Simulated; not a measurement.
**Mg4HO8 (cell charge +1, with a compensating background) (cell with a defect): density, localisation and related maps**

The calculation's input:

```
crystal:
  lattice:
    - [-3.2061686422, -1.8510823286, 3.4867686335]
    - [3.2061686422, -1.8510823286, 3.4867686335]
    - [0.0, 3.7021646573, 3.4867686335]
  atoms:
    - { symbol: Mg, position: [0.5, 0.5, 0.0] }
    - { symbol: Mg, position: [0.0, 0.0, 0.0] }
    - { symbol: Mg, position: [0.0, 0.5, 0.5] }
    - { symbol: Mg, position: [0.5, 0.0, 0.5] }
    - { symbol: O, position: [0.4288833844, 0.4288833844, 0.4288833844] }
    - { symbol: O, position: [0.9288833844, 0.9288833844, 0.4288833844] }
    - { symbol: O, position: [0.9288833844, 0.4288833844, 0.9288833844] }
    - { symbol: O, position: [0.4288833844, 0.9288833844, 0.9288833844] }
    - { symbol: O, position: [0.5711166156, 0.5711166156, 0.5711166156] }
    - { symbol: O, position: [0.0711166156, 0.0711166156, 0.5711166156] }
    - { symbol: O, position: [0.0711166156, 0.5711166156, 0.0711166156] }
    - { symbol: O, position: [0.5711166156, 0.0711166156, 0.0711166156] }
    - { symbol: H, position: [0.5000094114, 0.7500094114, 0.2500094114] }
total_charge: 1
basis:
  ecutwfc: 420
kpoints:
  mp_grid: { grid: [6, 6, 6] }
hamiltonian:
  xc: pbe
  pseudopotentials: { kind: paw, paw: { folder: soft_1 } }
scf:
  occupations: { method: gaussian, width: 0.05 }
output:
  forces: true
  stress: true
  eigenvalues: true
  write_density: true
  write_potential: true
  elf: true
  volumetric_format: npy
```

Launched as:

```sh
dft run input.yaml --threads 4 --pin off --max-ram 8192MiB --backend cpu --events-out ev --progress --plain --runs-dir out
```

A point of a scan over the structure, not its minimum; not relaxed (largest force 1.3 eV/Å); PAW files of the earlier set (soft_1).

Level of theory: DFT PBE, scalar-relativistic, plane waves, PAW.

Core electrons are frozen (PAW), and the valence fields are smoothed inside the atomic spheres.

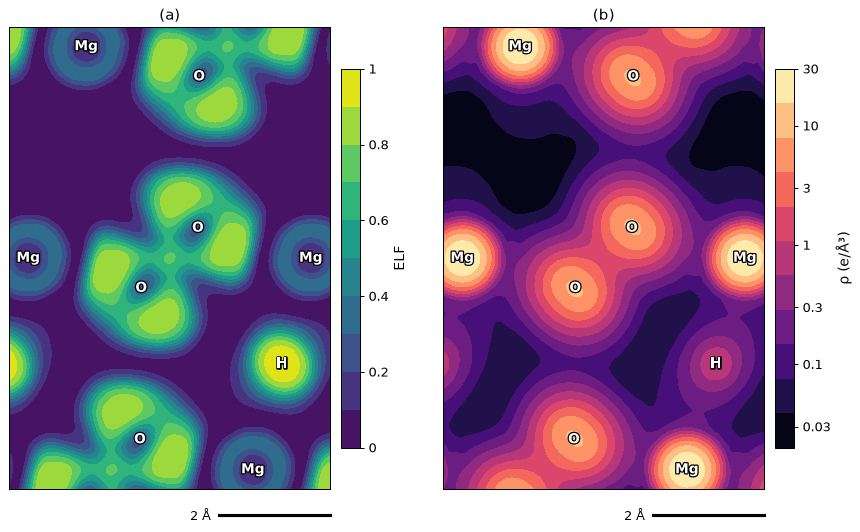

Figure 1. (a) electron localisation function; (b) valence electron density on the (011̄) plane of the calculation cell.

Question: Read the bonding off the picture.

Answer: The section cuts through Mg, O and H sites.
O–O (1.49 Å): ρ at the midpoint is about 1.7 e/Å³; the ELF peaks at about 0.70 between the atoms.
Mg–H (1.97 Å): ρ is about 0.15 e/Å³ halfway; the ELF climbs to about 0.95 towards the hydrogen.
Mg–O (2.10 Å): ρ is about 0.34 e/Å³ halfway; the ELF peaks at about 0.90 in the valence shell of O, 0.7 Å from its nucleus, and falls to about 0.05 next to Mg; a closed-shell, largely ionic contact.
Between the atoms the lowest density in this plane is 0.02 e/Å³.

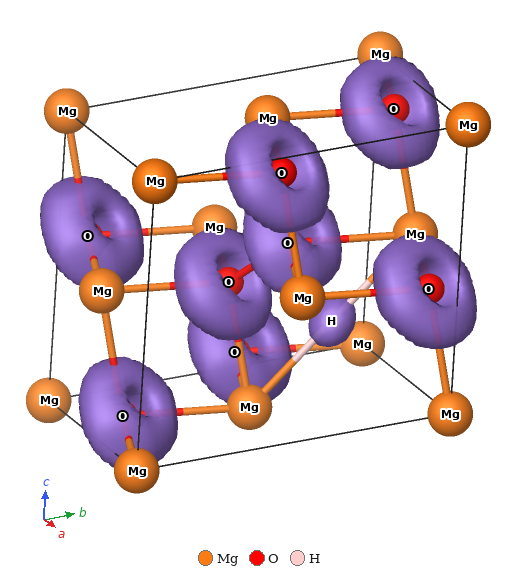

Figure 2. Isosurface of the ELF at 0.75 (purple), seen slightly off an axis. Only the valence region is drawn (cores and ρ < 0.01 e/Å³ removed). Sticks mark near contacts.

Question: Where are the electrons localised?

Answer: The surface consists of one region around a hydrogen nucleus and eight regions wrapped around O (the valence shell of each), counted in one cell of 13 atoms. Any copies at cell faces, edges or corners count once.

Question: Does the calculation make it a metal, or give it a gap?

Answer: It is gapped, with a Kohn–Sham gap of 0.26 eV on the k-point mesh (the band edges may lie off the mesh, which would make the gap smaller).

Timing: the PBE single point behind this (13 atoms in its input) took 32 s of wall time on 4 threads of Arm Neoverse N1, with a peak memory of 0.64 GiB. The host was shared, and the program was a development build.
